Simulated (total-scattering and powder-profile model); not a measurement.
# BaZn₂P₂: how vibrations blur the distances

BaZn₂P₂ (space group I4/mmm, No. 139), with a = 4.019 Å and c = 13.228 Å. G(r) was computed for X-rays from the same positions with three strengths of thermal motion, and cut at Q = 20 Å⁻¹, which leaves small ripples.

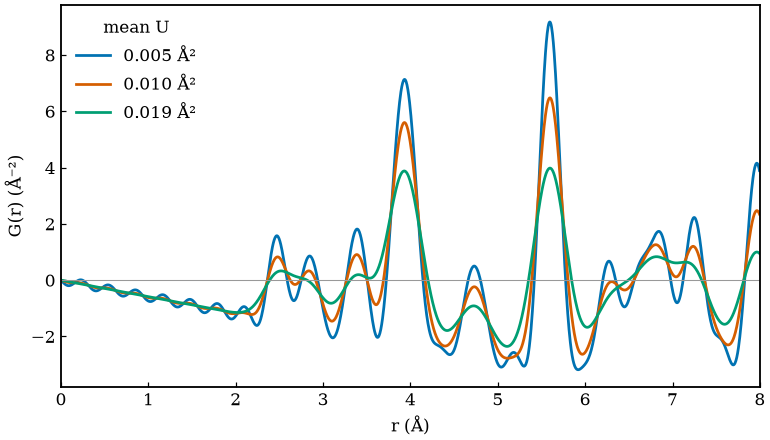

The highest peak shown, at 5.59 Å, sinks from 9.2 to 4.0 Å⁻² as the mean square displacement of the atoms (along one direction) goes from 0.005 to 0.019 Å². A pair's distance spreads by the displacements of both atoms, so its peak has the variance Uᵢ + Uⱼ; the number of pairs, and with it the area, stays. The model lets near neighbours move partly together, which keeps the first peaks sharper than the far ones.
